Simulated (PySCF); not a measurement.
# Ways to converge the SCF of He

Aim: find out which solver settings change the answer for He.

The runs use PySCF 2.14.0; method and basis as typed in the scripts.

1 further run of the same task is left out (it didn't finish).

### 1 The atom

He: 1 atom, charge 0, spin multiplicity 1.

### 2 The base run

Contents of input.py:

```python
from pyscf import gto, dft

mol = gto.M(
    atom='He 0 0 0',
    basis='def2-svp',
    charge=0,
    spin=0,
    verbose=4,
)
mf = dft.RKS(mol, xc='bp86')
mf.kernel()
mf.analyze()
print('orbital energies (hartree):', mf.mo_energy[..., max(0, mol.nelec[1]-3):mol.nelec[0]+3].round(4))
```

Run with:

```
> OMP_NUM_THREADS=1 python input.py
```

The log of this run is left out.

Base result: E(SCF) = -2.898125 Eh, 4 cycles.

### 3 Smearing width 0.01 hartree

Edit 1 changes smearing width: none → 0.01 hartree.

input.py, as its differences from that of step 2:

```diff
@@ -1,2 +1,2 @@
-from pyscf import gto, dft
+from pyscf import gto, dft, scf
 
@@ -10,2 +10,3 @@
 mf = dft.RKS(mol, xc='bp86')
+mf = scf.addons.smearing_(mf, sigma=0.01, method='fermi')
 mf.kernel()
```

Run with:

```
> OMP_NUM_THREADS=1 python input.py
```

Standard output:

```text
PySCF version 2.14.0

[INPUT] verbose = 4
[INPUT] num. atoms = 1
[INPUT] num. electrons = 2
[INPUT] charge = 0
[INPUT] spin (= nelec alpha-beta = 2S) = 0
[INPUT] symmetry False subgroup None
[INPUT] Mole.unit = angstrom
[INPUT] Symbol           X                Y                Z      unit          X                Y                Z       unit  Magmom
[INPUT]  1 He     0.000000000000   0.000000000000   0.000000000000 AA    0.000000000000   0.000000000000   0.000000000000 Bohr   0.0

nuclear repulsion = 0
number of shells = 3
number of NR pGTOs = 7
number of NR cGTOs = 5
basis = def2-svp
ecp = {}

******** <class 'pyscf.scf.smearing.SmearingRKS'> ********
method = SmearingRKS
initial guess = minao
damping factor = 0
level_shift factor = 0
DIIS = <class 'pyscf.scf.diis.CDIIS'>
diis_start_cycle = 1
diis_space = 8
diis_damp = 0
SCF conv_tol = 1e-09
SCF conv_tol_grad = None
SCF max_cycles = 50
direct_scf = True
direct_scf_tol = 1e-13
XC library pyscf.dft.libxc version 7.0.0
    S. Lehtola, C. Steigemann, M. J.T. Oliveira, and M. A.L. Marques.,  SoftwareX 7, 1–5 (2018)
XC functionals = bp86
    A. D. Becke.,  Phys. Rev. A 38, 3098 (1988)
    J. P. Perdew.,  Phys. Rev. B 33, 8822 (1986)
radial grids:
    Treutler-Ahlrichs [JCP 102, 346 (1995); DOI:10.1063/1.469408] (M4) radial grids

becke partition: Becke, JCP 88, 2547 (1988); DOI:10.1063/1.454033
pruning grids: <function nwchem_prune>
grids dens level: 3
symmetrized grids: False
atomic radii adjust function: <function treutler_atomic_radii_adjust>
small_rho_cutoff = 0
Set gradient conv threshold to 3.16228e-05
Initial guess from minao.
tot grids = 7936
init E= -2.89723456968947
    sigma = 0.01  Optimized mu = 0.522039346663  entropy = -0
    Total E(T) = -2.89812330389659  Free energy = -2.89812330389659  E0 = -2.89812330389659
cycle= 1 E= -2.89812330389659  delta_E= -0.000889  |g|= 0.00125  |ddm|= 0.00557
    sigma = 0.01  Optimized mu = 0.524759164012  entropy = -0
    Total E(T) = -2.89812455631273  Free energy = -2.89812455631273  E0 = -2.89812455631273
cycle= 2 E= -2.89812455631273  delta_E= -1.25e-06  |g|= 0.000427  |ddm|= 0.00279
    sigma = 0.01  Optimized mu = 0.524229984523  entropy = -0
    Total E(T) = -2.89812472172858  Free energy = -2.89812472172858  E0 = -2.89812472172858
cycle= 3 E= -2.89812472172858  delta_E= -1.65e-07  |g|= 3.06e-09  |ddm|= 0.000711
    sigma = 0.01  Optimized mu = 0.524229984869  entropy = -0
    Total E(T) = -2.89812472172858  Free energy = -2.89812472172858  E0 = -2.89812472172858
cycle= 4 E= -2.89812472172858  delta_E= 1.33e-15  |g|= 1.89e-09  |ddm|= 1.95e-09
    sigma = 0.01  Optimized mu = 0.524229984627  entropy = -0
    Total E(T) = -2.89812472172858  Free energy = -2.89812472172858  E0 = -2.89812472172858
Extra cycle  E= -2.89812472172858  delta_E= -2.22e-15  |g|= 6.45e-10  |ddm|= 4.22e-09
converged SCF energy = -2.89812472172858
**** SCF Summaries ****
Total Energy =                          -2.898124721728584
One-electron Energy =                   -3.880295801832960
Two-electron Energy =                    0.982171080104376
Two-electron Coulomb Energy =            2.050286367744618
DFT Exchange-Correlation Energy =       -1.068115287640242
**** MO energy ****
MO #1   energy= -0.571386443453056 occ= 2
MO #2   energy= 1.07023000017257   occ= 0
MO #3   energy= 1.61984641270759   occ= 0
MO #4   energy= 1.61984641270759   occ= 0
MO #5   energy= 1.61984641270759   occ= 0
 ** Mulliken pop on meta-lowdin orthogonal AOs  **
 ** Mulliken pop  **
pop of  0 He 1s           2.00000
pop of  0 He 2s           0.00000
pop of  0 He 2px          0.00000
pop of  0 He 2py          0.00000
pop of  0 He 2pz          0.00000
 ** Mulliken atomic charges  **
charge of    0He =     -0.00000
Dipole moment(X, Y, Z, Debye):  0.00000, -0.00000,  0.00000
orbital energies (hartree): [-0.5714  1.0702  1.6198  1.6198]
```

It took 0.39 s on 1 thread of AMD EPYC 9R45, shared host.

Result: E(SCF) = -2.898125 Eh (no change), 4 cycles.

The energy is that at the smeared occupations, without the entropy term.

### 4 Initial guess mod_huckel

Edit 2 changes initial guess: minao → mod_huckel.

input.py, as its differences from that of step 2:

```diff
@@ -10,2 +10,3 @@
 mf = dft.RKS(mol, xc='bp86')
+mf.init_guess = 'mod_huckel'
 mf.kernel()
```

Run with:

```
> OMP_NUM_THREADS=1 python input.py
```

Standard output:

```text
PySCF version 2.14.0

[INPUT] verbose = 4
[INPUT] num. atoms = 1
[INPUT] num. electrons = 2
[INPUT] charge = 0
[INPUT] spin (= nelec alpha-beta = 2S) = 0
[INPUT] symmetry False subgroup None
[INPUT] Mole.unit = angstrom
[INPUT] Symbol           X                Y                Z      unit          X                Y                Z       unit  Magmom
[INPUT]  1 He     0.000000000000   0.000000000000   0.000000000000 AA    0.000000000000   0.000000000000   0.000000000000 Bohr   0.0

nuclear repulsion = 0
number of shells = 3
number of NR pGTOs = 7
number of NR cGTOs = 5
basis = def2-svp
ecp = {}

******** <class 'pyscf.dft.rks.RKS'> ********
method = RKS
initial guess = mod_huckel
damping factor = 0
level_shift factor = 0
DIIS = <class 'pyscf.scf.diis.CDIIS'>
diis_start_cycle = 1
diis_space = 8
diis_damp = 0
SCF conv_tol = 1e-09
SCF conv_tol_grad = None
SCF max_cycles = 50
direct_scf = True
direct_scf_tol = 1e-13
XC library pyscf.dft.libxc version 7.0.0
    S. Lehtola, C. Steigemann, M. J.T. Oliveira, and M. A.L. Marques.,  SoftwareX 7, 1–5 (2018)
XC functionals = bp86
    A. D. Becke.,  Phys. Rev. A 38, 3098 (1988)
    J. P. Perdew.,  Phys. Rev. B 33, 8822 (1986)
radial grids:
    Treutler-Ahlrichs [JCP 102, 346 (1995); DOI:10.1063/1.469408] (M4) radial grids

becke partition: Becke, JCP 88, 2547 (1988); DOI:10.1063/1.454033
pruning grids: <function nwchem_prune>
grids dens level: 3
symmetrized grids: False
atomic radii adjust function: <function treutler_atomic_radii_adjust>
small_rho_cutoff = 0
Set gradient conv threshold to 3.16228e-05
Initial guess from on-the-fly Huckel, doi:10.1021/acs.jctc.8b01089,
employing the updated GWH rule from doi:10.1021/ja00480a005.
Spherically averaged atomic HF for {'He'}

******** <class 'pyscf.scf.atom_hf.AtomSphAverageRHF'> ********
method = AtomSphAverageRHF
initial guess = minao
damping factor = 0
level_shift factor = 0
DIIS = <class 'pyscf.scf.diis.CDIIS'>
diis_start_cycle = 1
diis_space = 8
diis_damp = 0
SCF conv_tol = 1e-09
SCF conv_tol_grad = None
SCF max_cycles = 50
direct_scf = True
direct_scf_tol = 1e-13
atom = He
Set gradient conv threshold to 3.16228e-05
Initial guess from minao.
init E= -2.85372164795488
cycle= 1 E= -2.85516046106796  delta_E= -0.00144  |g|=    0  |ddm|= 0.00819
cycle= 2 E= -2.85516047924186  delta_E= -1.82e-08  |g|=    0  |ddm|= 0.000222
cycle= 3 E= -2.8551604793467  delta_E= -1.05e-10  |g|=    0  |ddm|= 1.82e-05
Extra cycle  E= -2.8551604793467  delta_E= -8.88e-16  |g|=    0  |ddm|= 3.63e-11
Atomic HF for atom  He  converged. SCF energy = -2.8551604793467

tot grids = 7936
init E= -2.89811661909985
  HOMO = -0.569904682254409  LUMO = 1.07149884631217  gap/eV = 44.66487
cycle= 1 E= -2.89812377628373  delta_E= -7.16e-06  |g|= 0.00204  |ddm|= 0.00668
  HOMO = -0.571892774324136  LUMO = 1.06979687436649  gap/eV = 44.67265
cycle= 2 E= -2.898124611445  delta_E= -8.35e-07  |g|= 0.000697  |ddm|= 0.00228
  HOMO = -0.571386439419341  LUMO = 1.07023001669472  gap/eV = 44.67066
cycle= 3 E= -2.89812472172858  delta_E= -1.1e-07  |g|= 4.08e-09  |ddm|= 0.000581
  HOMO = -0.571386440605315  LUMO = 1.07023001067525  gap/eV = 44.67066
cycle= 4 E= -2.89812472172858  delta_E= -8.88e-16  |g|= 2.52e-09  |ddm|= 1.3e-09
  HOMO = -0.571386443141349  LUMO = 1.07023000043928  gap/eV = 44.67066
Extra cycle  E= -2.89812472172858  delta_E= -4.44e-16  |g|= 8.6e-10  |ddm|= 2.81e-09
converged SCF energy = -2.89812472172858
**** SCF Summaries ****
Total Energy =                          -2.898124721728584
Nuclear Repulsion Energy =               0.000000000000000
One-electron Energy =                   -3.880295801708662
Two-electron Energy =                    0.982171079980079
Two-electron Coulomb Energy =            2.050286367498282
DFT Exchange-Correlation Energy =       -1.068115287518203
HOMO-LUMO gap [eV] =                    44.670658743051924
**** MO energy ****
MO #1   energy= -0.571386443141349 occ= 2
MO #2   energy= 1.07023000043928   occ= 0
MO #3   energy= 1.61984641292803   occ= 0
MO #4   energy= 1.61984641292803   occ= 0
MO #5   energy= 1.61984641292803   occ= 0
 ** Mulliken pop on meta-lowdin orthogonal AOs  **
 ** Mulliken pop  **
pop of  0 He 1s           2.00000
pop of  0 He 2s           0.00000
pop of  0 He 2px          0.00000
pop of  0 He 2py          0.00000
pop of  0 He 2pz          0.00000
 ** Mulliken atomic charges  **
charge of    0He =     -0.00000
Dipole moment(X, Y, Z, Debye):  0.00000,  0.00000,  0.00000
orbital energies (hartree): [-0.5714  1.0702  1.6198  1.6198]
```

Run time: 0.37 s. Hardware: 1 thread of AMD EPYC 9R45, shared host.

Outcome: E(SCF) = -2.898125 Eh (no change), 4 cycles.

### 5 Level shift -0.2 hartree

Edit 3 changes level shift: none → -0.2 hartree.

input.py, as its differences from that of step 2:

```diff
@@ -10,2 +10,3 @@
 mf = dft.RKS(mol, xc='bp86')
+mf.level_shift = -0.2
 mf.kernel()
```

Run with:

```
> OMP_NUM_THREADS=1 python input.py
```

Standard output:

```text
PySCF version 2.14.0

[INPUT] verbose = 4
[INPUT] num. atoms = 1
[INPUT] num. electrons = 2
[INPUT] charge = 0
[INPUT] spin (= nelec alpha-beta = 2S) = 0
[INPUT] symmetry False subgroup None
[INPUT] Mole.unit = angstrom
[INPUT] Symbol           X                Y                Z      unit          X                Y                Z       unit  Magmom
[INPUT]  1 He     0.000000000000   0.000000000000   0.000000000000 AA    0.000000000000   0.000000000000   0.000000000000 Bohr   0.0

nuclear repulsion = 0
number of shells = 3
number of NR pGTOs = 7
number of NR cGTOs = 5
basis = def2-svp
ecp = {}

******** <class 'pyscf.dft.rks.RKS'> ********
method = RKS
initial guess = minao
damping factor = 0
level_shift factor = -0.2
DIIS = <class 'pyscf.scf.diis.CDIIS'>
diis_start_cycle = 1
diis_space = 8
diis_damp = 0
SCF conv_tol = 1e-09
SCF conv_tol_grad = None
SCF max_cycles = 50
direct_scf = True
direct_scf_tol = 1e-13
XC library pyscf.dft.libxc version 7.0.0
    S. Lehtola, C. Steigemann, M. J.T. Oliveira, and M. A.L. Marques.,  SoftwareX 7, 1–5 (2018)
XC functionals = bp86
    A. D. Becke.,  Phys. Rev. A 38, 3098 (1988)
    J. P. Perdew.,  Phys. Rev. B 33, 8822 (1986)
radial grids:
    Treutler-Ahlrichs [JCP 102, 346 (1995); DOI:10.1063/1.469408] (M4) radial grids

becke partition: Becke, JCP 88, 2547 (1988); DOI:10.1063/1.454033
pruning grids: <function nwchem_prune>
grids dens level: 3
symmetrized grids: False
atomic radii adjust function: <function treutler_atomic_radii_adjust>
small_rho_cutoff = 0
Set gradient conv threshold to 3.16228e-05
Initial guess from minao.
tot grids = 7936
init E= -2.89723456968947
  HOMO = -0.573967670583162  LUMO = 0.868177065196825  gap/eV = 39.24276
cycle= 1 E= -2.89812209722802  delta_E= -0.000888  |g|= 0.0034  |ddm|= 0.00631
  HOMO = -0.570543279529387  LUMO = 0.870952221912125  gap/eV = 39.22509
cycle= 2 E= -2.89812399084823  delta_E= -1.89e-06  |g|= 0.00179  |ddm|= 0.00433
  HOMO = -0.571386466911119  LUMO = 0.870230106307427  gap/eV = 39.22839
cycle= 3 E= -2.89812470766403  delta_E= -7.17e-07  |g|= 0.000249  |ddm|= 0.0017
  HOMO = -0.571386434800176  LUMO = 0.870230044292368  gap/eV = 39.22838
cycle= 4 E= -2.89812472145769  delta_E= -1.38e-08  |g|= 3.45e-05  |ddm|= 0.000236
  HOMO = -0.571386436295125  LUMO = 0.870230032439121  gap/eV = 39.22838
cycle= 5 E= -2.89812472172339  delta_E= -2.66e-10  |g|= 4.78e-06  |ddm|= 3.28e-05
  HOMO = -0.57138525587611  LUMO = 1.07023101631952  gap/eV = 44.67065
Extra cycle  E= -2.89812472172798  delta_E= -4.59e-12  |g|= 1.63e-06  |ddm|= 5.34e-06
converged SCF energy = -2.89812472172798
**** SCF Summaries ****
Total Energy =                          -2.898124721727975
Nuclear Repulsion Energy =               0.000000000000000
One-electron Energy =                   -3.880295328270427
Two-electron Energy =                    0.982170606542452
Two-electron Coulomb Energy =            2.050285429226397
DFT Exchange-Correlation Energy =       -1.068114822683946
HOMO-LUMO gap [eV] =                    44.670654079428616
**** MO energy ****
MO #1   energy= -0.57138525587611  occ= 2
MO #2   energy= 1.07023101631952   occ= 0
MO #3   energy= 1.61984725255385   occ= 0
MO #4   energy= 1.61984725255385   occ= 0
MO #5   energy= 1.61984725255385   occ= 0
 ** Mulliken pop on meta-lowdin orthogonal AOs  **
 ** Mulliken pop  **
pop of  0 He 1s           2.00000
pop of  0 He 2s           0.00000
pop of  0 He 2px          0.00000
pop of  0 He 2py          0.00000
pop of  0 He 2pz          0.00000
 ** Mulliken atomic charges  **
charge of    0He =      0.00000
Dipole moment(X, Y, Z, Debye): -0.00000, -0.00000,  0.00000
orbital energies (hartree): [-0.5714  1.0702  1.6198  1.6198]
```

Run time: 0.45 s. Hardware: 1 thread of AMD EPYC 9R45, shared host.

This run: E(SCF) = -2.898125 Eh (no change), 5 cycles.

### 6 Damping 0.8

Edit 4 changes damping: none → 0.8.

input.py, as its differences from that of step 2:

```diff
@@ -10,2 +10,4 @@
 mf = dft.RKS(mol, xc='bp86')
+mf.damp = 0.8
+mf.diis_start_cycle = 8
 mf.kernel()
```

Run with:

```
> OMP_NUM_THREADS=1 python input.py
```

Standard output:

```text
PySCF version 2.14.0

[INPUT] verbose = 4
[INPUT] num. atoms = 1
[INPUT] num. electrons = 2
[INPUT] charge = 0
[INPUT] spin (= nelec alpha-beta = 2S) = 0
[INPUT] symmetry False subgroup None
[INPUT] Mole.unit = angstrom
[INPUT] Symbol           X                Y                Z      unit          X                Y                Z       unit  Magmom
[INPUT]  1 He     0.000000000000   0.000000000000   0.000000000000 AA    0.000000000000   0.000000000000   0.000000000000 Bohr   0.0

nuclear repulsion = 0
number of shells = 3
number of NR pGTOs = 7
number of NR cGTOs = 5
basis = def2-svp
ecp = {}

******** <class 'pyscf.dft.rks.RKS'> ********
method = RKS
initial guess = minao
damping factor = 0.8
level_shift factor = 0
DIIS = <class 'pyscf.scf.diis.CDIIS'>
diis_start_cycle = 8
diis_space = 8
diis_damp = 0
SCF conv_tol = 1e-09
SCF conv_tol_grad = None
SCF max_cycles = 50
direct_scf = True
direct_scf_tol = 1e-13
XC library pyscf.dft.libxc version 7.0.0
    S. Lehtola, C. Steigemann, M. J.T. Oliveira, and M. A.L. Marques.,  SoftwareX 7, 1–5 (2018)
XC functionals = bp86
    A. D. Becke.,  Phys. Rev. A 38, 3098 (1988)
    J. P. Perdew.,  Phys. Rev. B 33, 8822 (1986)
radial grids:
    Treutler-Ahlrichs [JCP 102, 346 (1995); DOI:10.1063/1.469408] (M4) radial grids

becke partition: Becke, JCP 88, 2547 (1988); DOI:10.1063/1.454033
pruning grids: <function nwchem_prune>
grids dens level: 3
symmetrized grids: False
atomic radii adjust function: <function treutler_atomic_radii_adjust>
small_rho_cutoff = 0
Set gradient conv threshold to 3.16228e-05
Initial guess from minao.
tot grids = 7936
init E= -2.89723456968947
  HOMO = -0.573812485431559  LUMO = 1.06817656935957  gap/eV = 44.68080
cycle= 1 E= -2.89812330389659  delta_E= -0.000889  |g|= 0.0025  |ddm|= 0.00557
  HOMO = -0.573203138433113  LUMO = 1.06869322629081  gap/eV = 44.67828
cycle= 2 E= -2.89812396253573  delta_E= -6.59e-07  |g|= 0.00183  |ddm|= 0.000558
  HOMO = -0.572748987980618  LUMO = 1.06907815078868  gap/eV = 44.67639
cycle= 3 E= -2.89812431522824  delta_E= -3.53e-07  |g|= 0.00134  |ddm|= 0.000409
  HOMO = -0.572410043588278  LUMO = 1.06936529486452  gap/eV = 44.67498
cycle= 4 E= -2.89812450407995  delta_E= -1.89e-07  |g|= 0.000979  |ddm|= 0.000299
  HOMO = -0.57215671884949  LUMO = 1.06957978631623  gap/eV = 44.67393
cycle= 5 E= -2.89812460519778  delta_E= -1.01e-07  |g|= 0.000716  |ddm|= 0.000219
  HOMO = -0.571967103065771  LUMO = 1.06974023610363  gap/eV = 44.67313
cycle= 6 E= -2.89812465933817  delta_E= -5.41e-08  |g|= 0.000524  |ddm|= 0.00016
  HOMO = -0.571824953232038  LUMO = 1.06986044014429  gap/eV = 44.67253
cycle= 7 E= -2.89812468832529  delta_E= -2.9e-08  |g|= 0.000384  |ddm|= 0.000117
  HOMO = -0.571291280003575  LUMO = 1.07031143051373  gap/eV = 44.67029
cycle= 8 E= -2.8981247178318  delta_E= -2.95e-08  |g|= 0.000131  |ddm|= 0.000429
  HOMO = -0.571418946296559  LUMO = 1.07020218969317  gap/eV = 44.67079
cycle= 9 E= -2.898124721274  delta_E= -3.44e-09  |g|= 4.47e-05  |ddm|= 0.000146
  HOMO = -0.571386442503909  LUMO = 1.07023000103858  gap/eV = 44.67066
cycle= 10 E= -2.89812472172858  delta_E= -4.55e-10  |g|= 1.68e-11  |ddm|= 3.73e-05
  HOMO = -0.571386442520892  LUMO = 1.07023000097017  gap/eV = 44.67066
Extra cycle  E= -2.89812472172858  delta_E= -4.44e-16  |g|= 5.74e-12  |ddm|= 1.88e-11
converged SCF energy = -2.89812472172858
**** SCF Summaries ****
Total Energy =                          -2.898124721728584
Nuclear Repulsion Energy =               0.000000000000000
One-electron Energy =                   -3.880295801461245
Two-electron Energy =                    0.982171079732661
Two-electron Coulomb Energy =            2.050286367007945
DFT Exchange-Correlation Energy =       -1.068115287275284
HOMO-LUMO gap [eV] =                    44.670658740614762
**** MO energy ****
MO #1   energy= -0.571386442520892 occ= 2
MO #2   energy= 1.07023000097017   occ= 0
MO #3   energy= 1.61984641336681   occ= 0
MO #4   energy= 1.61984641336681   occ= 0
MO #5   energy= 1.61984641336681   occ= 0
 ** Mulliken pop on meta-lowdin orthogonal AOs  **
 ** Mulliken pop  **
pop of  0 He 1s           2.00000
pop of  0 He 2s           0.00000
pop of  0 He 2px          0.00000
pop of  0 He 2py          0.00000
pop of  0 He 2pz          0.00000
 ** Mulliken atomic charges  **
charge of    0He =      0.00000
Dipole moment(X, Y, Z, Debye):  0.00000,  0.00000, -0.00000
orbital energies (hartree): [-0.5714  1.0702  1.6198  1.6198]
```

Run time: 0.42 s. Hardware: 1 thread of AMD EPYC 9R45, shared host.

This run: E(SCF) = -2.898125 Eh (no change), 10 cycles.

The script also starts DIIS later, which adds to the count of cycles.

### 7 All runs together

| run | E(SCF) (hartree) | from base (eV) | cycles | gap (eV) |
| --- | --- | --- | --- | --- |
| base | -2.898125 | 0 | 4 | 44.67 |
| smearing width 0.01 hartree | -2.898125 | 0.0000 | 4 | n/a |
| initial guess mod_huckel | -2.898125 | 0.0000 | 4 | 44.67 |
| level shift -0.2 hartree | -2.898125 | 0.0000 | 5 | 44.67 |
| damping 0.8 | -2.898125 | 0.0000 | 10 | 44.67 |

Wall time on 1 thread of AMD EPYC 9R45, shared host, start-up included: base 0.37 s; smearing width 0.01 hartree 0.39 s; initial guess mod_huckel 0.37 s; level shift -0.2 hartree 0.45 s; damping 0.8 0.42 s.

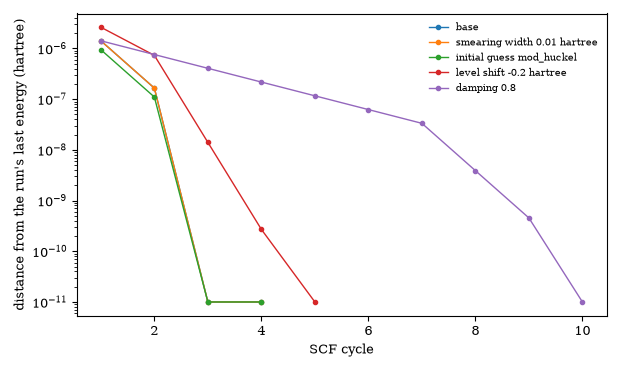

How each run approaches its own final energy.

**Reading.** With smearing width 0.01 hartree or initial guess mod_huckel or level shift -0.2 hartree or damping 0.8 the SCF ends at the base energy. The base needs 4 cycles and the run with damping 0.8 needs 10.
